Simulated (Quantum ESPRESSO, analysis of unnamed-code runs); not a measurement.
## AlP (F-43m):H_i (+1), modes by finite differences (Quantum ESPRESSO)

Aim: the highest vibrational modes at H_i in AlP (F-43m), charge +1, from forces under small displacements. Model: a cell of 54 host atoms with 1 H put in.

Method: Quantum ESPRESSO plane-wave DFT, PBE, JTH 2.0 PBE potentials; relaxation and finite-displacement force constants of a defect supercell, in Quantum ESPRESSO 7.5.

### 1. Starting point

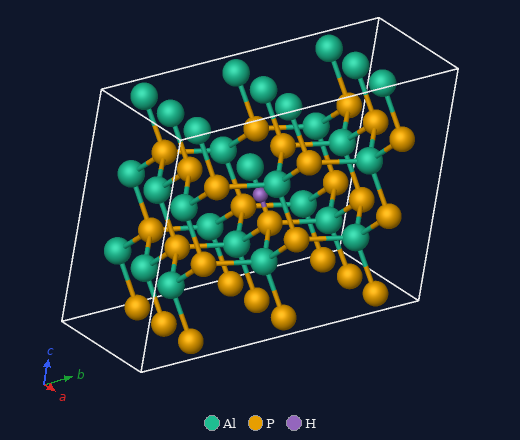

The cell as given, slightly off an axis (aluminium teal, phosphorus orange, hydrogen purple).

The cell holds 55 atoms: 27 Al, 27 P and 1 H. Its edges and angles: a = 11.682 Å, b = 11.682 Å, c = 11.682 Å, α = 60.0°, β = 60.0°, γ = 60.0°. It derives from AlP. Nearest the centre at fractional (0.375, 0.375, 0.542): H55 at 0.03 Å, Al29 at 1.18 Å, P28 at 1.19 Å, Al33 at 2.98 Å, Al27 at 2.99 Å, P12 at 3.00 Å, Al45 at 3.01 Å, P30 at 3.01 Å. The cell carries charge +1.

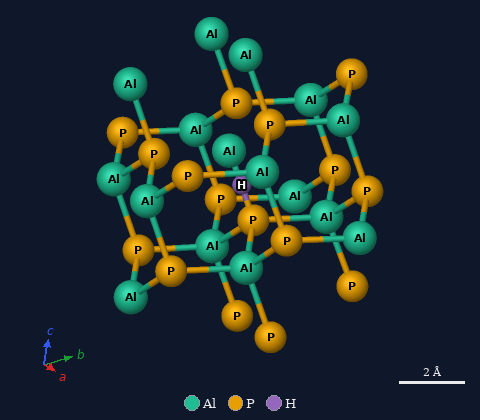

The atoms within 5 Å of the centre.

The host's cell was relaxed beforehand at this level; the supercell's shortest repeat is 11.7 Å, and it is sampled at the zone centre.

### 2. Relaxation

Harmonic modes want a structure without forces; the start is slightly displaced and has no symmetry.

pw.in

```
&CONTROL
  calculation = 'relax'
  prefix = 'pwscf'
  outdir = './tmp'
  pseudo_dir = './pseudo'
  tprnfor = .true.
  disk_io = 'low'
  nstep = 90
  forc_conv_thr = 0.00047
  etot_conv_thr = 0.0001
/
&SYSTEM
  ibrav = 0
  nat = 55
  ntyp = 3
  ecutwfc = 40
  ecutrho = 240
  nbnd = 116
  occupations = 'smearing'
  smearing = 'fd'
  degauss = 0.00073499
  tot_charge = 1
  nosym = .true.
/
&ELECTRONS
  conv_thr = 6d-08
  electron_maxstep = 100
  mixing_beta = 0.5
/
&IONS
  ion_dynamics = 'bfgs'
/
ATOMIC_SPECIES
Al    26.9815 Al.GGA_PBE-JTH.UPF
P     30.9738 P.GGA_PBE-JTH.UPF
H      1.0080 H.GGA_PBE-JTH.UPF
CELL_PARAMETERS angstrom
   0.0000000000    8.2606386929    8.2606386929
   8.2606386929    0.0000000000    8.2606386929
   8.2606386929    8.2606386929    0.0000000000
ATOMIC_POSITIONS crystal
Al     0.0000212249   -0.0005190155    0.0005212492
P      0.0828287790    0.0820372160    0.0830122782
Al     0.0007153186   -0.0016090870    0.3350516315
P      0.0846654373    0.0826492791    0.4162240376
Al    -0.0009670567    0.0009139400    0.6659441421
P      0.0810661356    0.0847695740    0.7498263189
Al    -0.0011167872    0.3311058239   -0.0012248073
P      0.0826423235    0.4178502492    0.0817228629
Al    -0.0025970526    0.3313603524    0.3355909492
P      0.0838812640    0.4163244870    0.4160306661
Al     0.0000670621    0.3314894370    0.6657320810
P      0.0842977272    0.4142359189    0.7509620286
Al     0.0003026199    0.6653043216    0.0013032908
P      0.0835929512    0.7498561997    0.0832743007
Al     0.0024150852    0.6667189877    0.3310565066
P      0.0856266318    0.7479234293    0.4159338698
Al     0.0030906932    0.6649601153    0.6672084103
P      0.0850134347    0.7493670748    0.7484552082
Al     0.3340643680   -0.0008518195    0.0005090213
P      0.4167534754    0.0820196299    0.0858586518
Al     0.3328438030    0.0007206294    0.3329815711
P      0.4170404546    0.0826032848    0.4152409596
Al     0.3323554401   -0.0014254218    0.6697241001
P      0.4161665171    0.0802155669    0.7516748228
Al     0.3348067950    0.3341424100   -0.0016501192
P      0.4154090219    0.4172550365    0.0839968108
Al     0.3345551213    0.3313343205    0.3348780313
P      0.4171528570    0.4159611765    0.4168207218
Al     0.3324905071    0.3341552384    0.6654865250
P      0.4187211060    0.4157981317    0.7500630624
Al     0.3336535160    0.6657293352    0.0008934905
P      0.4162361822    0.7514898136    0.0837540131
Al     0.3332873646    0.6636471265    0.3340088177
P      0.4174210797    0.7476114622    0.4153593723
Al     0.3344673080    0.6640224156    0.6696088114
P      0.4178672647    0.7496946354    0.7491723828
Al     0.6672776412    0.0006645859   -0.0009849111
P      0.7485175800    0.0846719727    0.0829387632
Al     0.6659131544    0.0012253386    0.3321720700
P      0.7518365127    0.0818468164    0.4165952717
Al     0.6659412887    0.0005100014    0.6663188315
P      0.7511159960    0.0828761964    0.7468295488
Al     0.6677825723    0.3290467955    0.0004214002
P      0.7492525598    0.4188286302    0.0825454860
Al     0.6662865774    0.3359816772    0.3309227759
P      0.7483826054    0.4177866731    0.4181645701
Al     0.6669238817    0.3350709763    0.6646387308
P      0.7497261759    0.4154999912    0.7501808705
Al     0.6672163372    0.6683996332   -0.0028698152
P      0.7510289765    0.7489952188    0.0840583161
Al     0.6664918804    0.6658241628    0.3329149113
P      0.7493797565    0.7500756336    0.4166054855
Al     0.6686875028    0.6676493347    0.6631807272
P      0.7499586585    0.7506538722    0.7481272756
H      0.3722128502    0.3774085075    0.5418138740
K_POINTS gamma
```

On the command line:

```sh
OMP_NUM_THREADS=1 mpirun -n 4 pw.x -in pw.in > pw.out
```

The log of the run:

```text
[shortened: banners, details of potentials and solvers, and blank lines are left out]
     file Al.GGA_PBE-JTH.UPF: wavefunction(s)  3S 0S 3P 0P renormalized
     file P.GGA_PBE-JTH.UPF: wavefunction(s)  0S 0P renormalized
     file H.GGA_PBE-JTH.UPF: wavefunction(s)  1S 0S 0P renormalized
     gamma-point specific algorithms are used
     bravais-lattice index     =            0
     lattice parameter (alat)  =      22.0764  a.u.
     unit-cell volume          =    7607.9470 (a.u.)^3
     number of atoms/cell      =           55
     number of atomic types    =            3
     number of electrons       =       216.00
     number of Kohn-Sham states=          116
     kinetic-energy cutoff     =      40.0000  Ry
     charge density cutoff     =     240.0000  Ry
     scf convergence threshold =      6.0E-08
     mixing beta               =       0.5000
     number of iterations used =            8  plain     mixing
     energy convergence thresh.=      1.0E-04
     force convergence thresh. =      4.7E-04
     Exchange-correlation= SLA PW PBX PBC
                           (   1   4   3   4   0   0   0)
     nstep                     =           90
     crystal axes: (cart. coord. in units of alat)
               a(1) = (   0.000000   0.707107   0.707107 )
               a(2) = (   0.707107   0.000000   0.707107 )
               a(3) = (   0.707107   0.707107   0.000000 )
     PseudoPot. # 1 for Al read from file:
     Al.GGA_PBE-JTH.UPF
     Pseudo is Projector augmented-wave + core cor, Zval =  3.0
     Shape of augmentation charge: SINC**2
     PseudoPot. # 2 for P  read from file:
     P.GGA_PBE-JTH.UPF
     Pseudo is Projector augmented-wave + core cor, Zval =  5.0
     Shape of augmentation charge: SINC**2
     PseudoPot. # 3 for H  read from file:
     H.GGA_PBE-JTH.UPF
     Pseudo is Projector augmented-wave + core cor, Zval =  1.0
     Shape of augmentation charge: SINC**2
     atomic species   valence    mass     pseudopotential
     Al                3.00    26.98150     Al( 1.00)
     P                 5.00    30.97380     P ( 1.00)
     H                 1.00     1.00800     H ( 1.00)
     No symmetry found
     site n.     atom                  positions (alat units)
         1        Al     tau(   1) = (   0.0000016   0.0003836  -0.0003520  )
         2        P      tau(   2) = (   0.1167076   0.1172673   0.1165779  )
         3        Al     tau(   3) = (   0.2357795   0.2374231  -0.0006320  )
         4        P      tau(   4) = (   0.3527567   0.3541823   0.1183094  )
[...]
number of k points=     1  Fermi-Dirac smearing, width (Ry)=  0.0007
                       cart. coord. in units 2pi/alat
        k(    1) = (   0.0000000   0.0000000   0.0000000), wk =   2.0000000
     Dense  grid:   238845 G-vectors     FFT dimensions: ( 120, 120, 120)
     Smooth grid:   130126 G-vectors     FFT dimensions: (  90,  90,  90)
     Check: negative core charge=   -0.000002
     starting charge     216.9339, renormalised to     216.0000
     Checking if some PAW data can be deallocated...
     Self-consistent Calculation
     iteration #  1     ecut=    40.00 Ry     beta= 0.50
     total energy              =   -2569.59273842 Ry
     estimated scf accuracy    <       3.21812900 Ry
     iteration #  2     ecut=    40.00 Ry     beta= 0.50
     total energy              =   -2569.42794388 Ry
     estimated scf accuracy    <       0.37357566 Ry
     iteration #  3     ecut=    40.00 Ry     beta= 0.50
     total energy              =   -2569.12670596 Ry
     estimated scf accuracy    <       0.13364207 Ry
[...]
[... 130 further cycles ...]
[...]
estimated scf accuracy    <       0.00000003 Ry
     iteration #  5     ecut=    40.00 Ry     beta= 0.50
     total energy              =   -2569.31387138 Ry
     estimated scf accuracy    <          1.7E-09 Ry
     iteration #  6     ecut=    40.00 Ry     beta= 0.50
     total energy              =   -2569.31387138 Ry
     estimated scf accuracy    <          6.0E-10 Ry
     iteration #  7     ecut=    40.00 Ry     beta= 0.50
     End of self-consistent calculation
          k = 0.0000 0.0000 0.0000 ( 16324 PWs)   bands (ev):
    -6.6061  -6.0586  -5.5178  -5.4403  -5.4387  -5.3814  -5.3775  -5.3769
    -5.3493  -5.1498  -5.0382  -5.0371  -5.0254  -4.9972  -4.9970  -4.6073
    -4.4385  -4.4379  -4.3362  -4.3308  -4.3302  -4.3274  -4.3143  -4.3137
    -4.2912  -4.2907  -4.2886  -0.9298  -0.1126  -0.0780  -0.0764   0.0216
[...]
the Fermi energy is     5.7905 ev
!    total energy              =   -2569.31387138 Ry
     total all-electron energy =     -2569.313871 Ry
     estimated scf accuracy    <          9.9E-11 Ry
     smearing contrib. (-TS)   =       0.00000000 Ry
     internal energy E=F+TS    =   -2569.31387138 Ry
     The total energy is F=E-TS. E is the sum of the following terms:
     one-electron contribution =     104.40626736 Ry
     hartree contribution      =      52.84037827 Ry
     xc contribution           =    -172.45802461 Ry
     ewald contribution        =    -467.34168213 Ry
     one-center paw contrib.   =   -2086.76081027 Ry
     convergence has been achieved in   7 iterations
     Forces acting on atoms (cartesian axes, Ry/au):
     atom    1 type  1   force =     0.00011244    0.00007104   -0.00014439
     atom    2 type  2   force =     0.00015758    0.00033291    0.00014658
     atom    3 type  1   force =     0.00007407    0.00023455    0.00051612
     atom    4 type  2   force =     0.00030053    0.00027960   -0.00018410
[...]
Total force =     0.002230     Total SCF correction =     0.000017
     Energy error            =      1.0E-05 Ry
     Gradient error          =      5.2E-04 Ry/Bohr
     number of scf cycles    =  19
     number of bfgs steps    =  18
     energy             old  =   -2569.3138613108 Ry
     energy             new  =   -2569.3138713787 Ry
     CASE: energy            _new < energy            _old
     new trust radius        =       0.0032684484 bohr
     new conv_thr            =       0.0000000006 Ry
ATOMIC_POSITIONS (crystal)
Al              -0.0005717439       -0.0012057895        0.0013033238
P                0.0827410211        0.0821586203        0.0847069559
Al              -0.0003829286       -0.0009972344        0.3346462302
P                0.0833098705        0.0824811171        0.4171520744
[...]
Check: negative core charge=   -0.000002
     Self-consistent Calculation
     iteration #  1     ecut=    40.00 Ry     beta= 0.50
     total energy              =   -2569.31388017 Ry
     estimated scf accuracy    <       0.00000343 Ry
     iteration #  2     ecut=    40.00 Ry     beta= 0.50
     total energy              =   -2569.31388054 Ry
     estimated scf accuracy    <       0.00000066 Ry
     iteration #  3     ecut=    40.00 Ry     beta= 0.50
     total energy              =   -2569.31388062 Ry
     estimated scf accuracy    <       0.00000020 Ry
     iteration #  4     ecut=    40.00 Ry     beta= 0.50
     total energy              =   -2569.31388065 Ry
     estimated scf accuracy    <       0.00000002 Ry
     iteration #  5     ecut=    40.00 Ry     beta= 0.50
     total energy              =   -2569.31388066 Ry
     estimated scf accuracy    <          1.5E-09 Ry
     iteration #  6     ecut=    40.00 Ry     beta= 0.50
     End of self-consistent calculation
          k = 0.0000 0.0000 0.0000 ( 16324 PWs)   bands (ev):
    -6.6057  -6.0588  -5.5174  -5.4398  -5.4382  -5.3811  -5.3770  -5.3765
    -5.3509  -5.1502  -5.0377  -5.0363  -5.0263  -4.9973  -4.9969  -4.6077
    -4.4376  -4.4369  -4.3352  -4.3307  -4.3301  -4.3291  -4.3144  -4.3139
    -4.2917  -4.2915  -4.2895  -0.9301  -0.1122  -0.0768  -0.0752   0.0215
[...]
the Fermi energy is     5.7908 ev
!    total energy              =   -2569.31388066 Ry
     total all-electron energy =     -2569.313881 Ry
     estimated scf accuracy    <          2.7E-10 Ry
     smearing contrib. (-TS)   =       0.00000000 Ry
     internal energy E=F+TS    =   -2569.31388066 Ry
     The total energy is F=E-TS. E is the sum of the following terms:
     one-electron contribution =     104.40738838 Ry
     hartree contribution      =      52.83974476 Ry
     xc contribution           =    -172.45798502 Ry
     ewald contribution        =    -467.34226004 Ry
     one-center paw contrib.   =   -2086.76076874 Ry
     convergence has been achieved in   6 iterations
     Forces acting on atoms (cartesian axes, Ry/au):
     atom    1 type  1   force =     0.00005978    0.00011661   -0.00010028
     atom    2 type  2   force =     0.00011278    0.00029358    0.00013067
     atom    3 type  1   force =     0.00000481    0.00014648    0.00022655
     atom    4 type  2   force =     0.00020718    0.00022411   -0.00013244
[...]
Total force =     0.002050     Total SCF correction =     0.000027
     Energy error            =      9.3E-06 Ry
     Gradient error          =      3.9E-04 Ry/Bohr
     bfgs converged in  20 scf cycles and  19 bfgs steps
     (criteria: energy <  1.0E-04 Ry, force <  4.7E-04 Ry/Bohr)
     End of BFGS Geometry Optimization
     Final energy             =   -2569.3138806578 Ry
Begin final coordinates
ATOMIC_POSITIONS (crystal)
Al              -0.0005717439       -0.0012057895        0.0013033238
P                0.0827410211        0.0821586203        0.0847069559
Al              -0.0003829286       -0.0009972344        0.3346462302
P                0.0833098705        0.0824811171        0.4171520744
[...]
End final coordinates
   JOB DONE.
```

Wall time 6.1 min (4 MPI ranks of Arm Neoverse V2, shared host); peak memory 0.89 GiB; 24 min of CPU time.

The steps of the relaxation:

| step | energy less that of the first step (eV) |
| --- | --- |
| 0 | 0.0000 |
| 1 | -3.2839 |
| 2 | -3.9894 |
| 3 | -4.1955 |
| 4 | -4.3369 |
| 5 | -4.3759 |
| 6 | -4.3858 |
| 7 | -4.3918 |
| 8 | -4.3943 |
| 9 | -4.3959 |
| 10 | -4.3975 |
| 11 | -4.3990 |
| 12 | -4.4003 |
| 13 | -4.4012 |
| 14 | -4.4020 |
| 15 | -4.4025 |
| 16 | -4.4027 |
| 17 | -4.4029 |
| 18 | -4.4030 |
| 19 | -4.4031 |

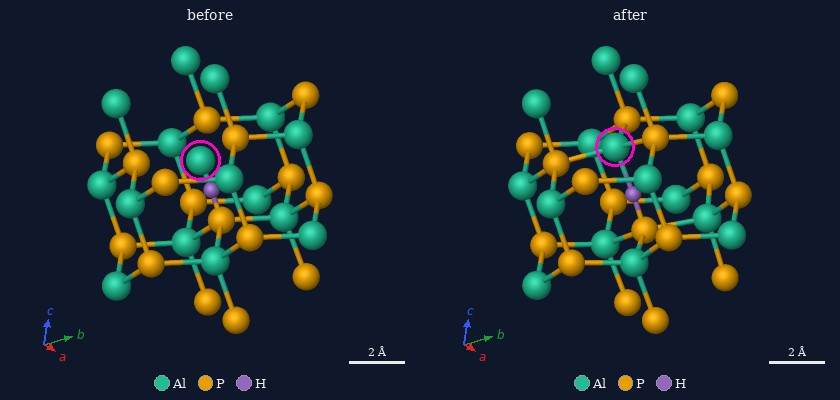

Before and after: the atoms that start within 5 Å of the centre. Al29, which moves most, is ringed if it is among them.

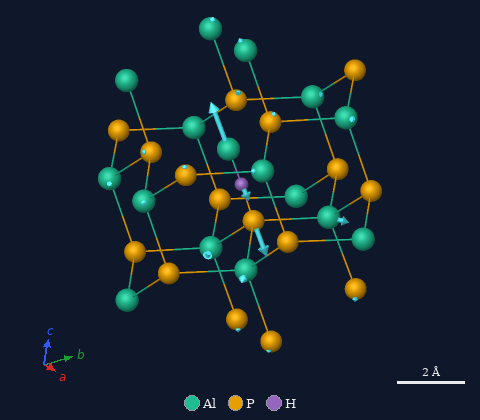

Displacements in the relaxation near the centre, exaggerated; the longest in the cell stands for 0.56 Å.

The atoms that moved most (Å):

| atom | dx | dy | dz | length |
| --- | --- | --- | --- | --- |
| Al29 | 0.313 | 0.338 | -0.322 | 0.562 |
| P28 | -0.227 | -0.241 | 0.231 | 0.403 |
| H55 | -0.087 | -0.105 | 0.106 | 0.173 |
| Al33 | 0.050 | -0.094 | 0.114 | 0.156 |
| Al27 | -0.084 | -0.107 | -0.036 | 0.140 |
| Al45 | -0.087 | 0.062 | 0.059 | 0.122 |
| Al7 | 0.050 | 0.039 | -0.001 | 0.064 |
| P32 | -0.051 | -0.029 | 0.020 | 0.062 |

First to last step the energy falls by 4.403 eV; the largest move, 0.56 Å, is that of Al29.

### 3. Displaced atoms

Forces at +u and −u give one row of force constants by a central difference; the threshold is tighter, since small differences of forces are read.

6 atoms, the light atom and those nearest to it (Al27, P28, Al29, Al33, Al45 and H55) are moved by ±0.015 Å along x, y and z, one at a time: 36 runs. The first:

pw.in

```
&CONTROL
  calculation = 'scf'
  prefix = 'pwscf'
  outdir = './tmp'
  pseudo_dir = './pseudo'
  tprnfor = .true.
  disk_io = 'low'
/
&SYSTEM
  ibrav = 0
  nat = 55
  ntyp = 3
  ecutwfc = 40
  ecutrho = 240
  nbnd = 116
  occupations = 'smearing'
  smearing = 'fd'
  degauss = 0.00073499
  tot_charge = 1
  nosym = .true.
/
&ELECTRONS
  conv_thr = 1d-09
  electron_maxstep = 100
  mixing_beta = 0.5
  startingpot = 'file'
  startingwfc = 'file'
/
ATOMIC_SPECIES
Al    26.9815 Al.GGA_PBE-JTH.UPF
P     30.9738 P.GGA_PBE-JTH.UPF
H      1.0080 H.GGA_PBE-JTH.UPF
CELL_PARAMETERS angstrom
   0.0000000000    8.2606386929    8.2606386929
   8.2606386929    0.0000000000    8.2606386929
   8.2606386929    8.2606386929    0.0000000000
ATOMIC_POSITIONS crystal
Al    -0.0005717439   -0.0012057895    0.0013033238
P      0.0827410211    0.0821586203    0.0847069559
[... 9 atom lines left out ...]
P      0.0779651616    0.4169326341    0.7536185860
[... 11 atom lines left out ...]
P      0.4182231509    0.0770015197    0.7532139799
[... 3 atom lines left out ...]
P      0.4302773603    0.4307574922    0.3745655968
Al     0.3144957310    0.3131655131    0.7244151051
P      0.4179674811    0.4169900527    0.7535261397
[... 24 atom lines left out ...]
H      0.3774910040    0.3849419575    0.5237830155
K_POINTS gamma
```

The log of the run:

```text
[shortened: banners, details of potentials and solvers, and blank lines are left out]
[banner, memory and clock lines left out]
     file Al.GGA_PBE-JTH.UPF: wavefunction(s)  3S 0S 3P 0P renormalized
     file P.GGA_PBE-JTH.UPF: wavefunction(s)  0S 0P renormalized
     file H.GGA_PBE-JTH.UPF: wavefunction(s)  1S 0S 0P renormalized
     gamma-point specific algorithms are used
     bravais-lattice index     =            0
     lattice parameter (alat)  =      22.0764  a.u.
     unit-cell volume          =    7607.9470 (a.u.)^3
     number of atoms/cell      =           55
     number of atomic types    =            3
     number of electrons       =       216.00
     number of Kohn-Sham states=          116
     kinetic-energy cutoff     =      40.0000  Ry
     charge density cutoff     =     240.0000  Ry
     scf convergence threshold =      1.0E-09
     mixing beta               =       0.5000
     number of iterations used =            8  plain     mixing
[...]
./tmp/pwscf.save/charge-density
     Checking if some PAW data can be deallocated...
     Self-consistent Calculation
     iteration #  1     ecut=    40.00 Ry     beta= 0.50
     total energy              =   -2569.31344168 Ry
     estimated scf accuracy    <       0.00096000 Ry
     iteration #  2     ecut=    40.00 Ry     beta= 0.50
[...]
total energy              =   -2569.31378303 Ry
     estimated scf accuracy    <          1.1E-09 Ry
     iteration #  9     ecut=    40.00 Ry     beta= 0.50
[...]
k = 0.0000 0.0000 0.0000 ( 16324 PWs)   bands (ev):
    -6.6101  -6.0669  -5.5177  -5.4404  -5.4367  -5.3802  -5.3774  -5.3742
[...]
the Fermi energy is     5.7900 ev
!    total energy              =   -2569.31378303 Ry
[...]
estimated scf accuracy    <          1.2E-10 Ry
[...]
convergence has been achieved in   9 iterations
     Forces acting on atoms (cartesian axes, Ry/au):
     atom    1 type  1   force =     0.00012378    0.00005611   -0.00015996
[...]
Total force =     0.008269     Total SCF correction =     0.000017
```

Run time: 22 s. Hardware: 4 MPI ranks; peak memory 0.71 GiB; 87 s of CPU time.

Force on H55 when it is itself moved (eV/Å):

| move | Fx | Fy | Fz |
| --- | --- | --- | --- |
| −x | 0.1009 | 0.0915 | -0.0930 |
| +x | -0.1178 | -0.1073 | 0.1088 |
| −y | 0.0918 | 0.0898 | -0.0878 |
| +y | -0.1069 | -0.1089 | 0.1045 |
| −z | -0.1083 | -0.1044 | 0.1118 |
| +z | 0.0935 | 0.0880 | -0.0928 |

The 36 runs took 12 min together.

### 4. The modes

The force constants among the moved atoms are symmetrised, corrected on the diagonal by the sum over all atoms, weighted by the masses and diagonalised.

Frequencies (cm⁻¹): 132, 137, 170, 237, 249, 265, 328, 338, 339, 358, 359, 361, 367, 381, 382, 444, 445, 2357.

The highest, neighbours within 1.3 cm⁻¹ together:

| mode (cm⁻¹) | modes | mostly on | share |
| --- | --- | --- | --- |
| 2357 | 1 | H55 | 0.98 |
| 445 | 2 | P28 and 4 Al | 0.79 |
| 382 | 1 | Al29 | 0.70 |
| 381 | 1 | Al29 | 0.73 |
| 367 | 1 | 3 Al atoms | 0.97 |
| 361 | 1 | 4 Al atoms | 0.90 |
| 358 | 2 | 4 Al atoms | 0.92 |
| 338 | 2 | 4 Al atoms | 0.96 |

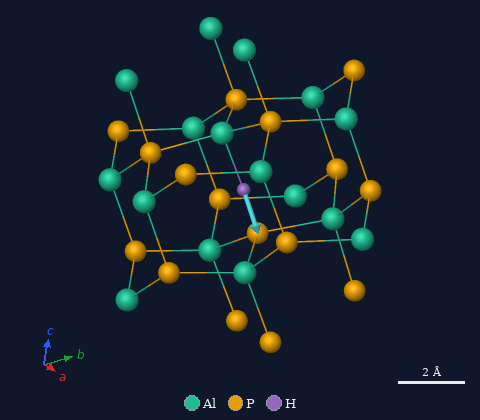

Displacements in the mode at 2357 cm⁻¹; arrows are exaggerated.

With one mass changed (modes that lie mostly on that atom and can be followed):

| atom | new mass (u) | mode (cm⁻¹) | with the new mass (cm⁻¹) | old over new |
| --- | --- | --- | --- | --- |
| H55 | 2.014 | 2357 | 1688 | 1.396 |

### 5. What came out

| Item | Value |
| --- | --- |
| atoms displaced | 6 |
| highest modes | 2357, 445 (2 modes), 382, 381 cm⁻¹ |
| highest mode lies on | H55, share 0.98 |

The highest mode lies at 2357 cm⁻¹, with a share of 0.98 on H55. In the relaxed cell the nearest neighbours of H55 are P28 at 1.42 Å, Al29 at 1.91 Å and Al33 at 2.99 Å. A mass of 2.01 u on H55 moves the 2357 cm⁻¹ mode to 1688 cm⁻¹, a ratio of 1.396 against 1.414 for the atom alone on a fixed wall. The host's spectrum isn't part of this session; modes inside it are discrete here only because the other atoms are held. The runs told in this session's steps took 18 min of wall time together, on 4 MPI ranks. Limits: harmonic modes at zero temperature, one cell at the zone centre, and PBE's own bond lengths, which move frequencies by a few per cent; hydrogen in a bridge or a short hydrogen bond is strongly anharmonic, and modes on the outer displaced atoms depend on the cut.

[Logs are printed without paths, hosts, clocks, repeated set-up lines and the standing remarks that a program may print on its own settings, such as how far it seeks lower states.]

[Hosts, paths, dates, database ids (printed as entryN), source tags and the programs' standing remarks are cut or masked in the printed files.]
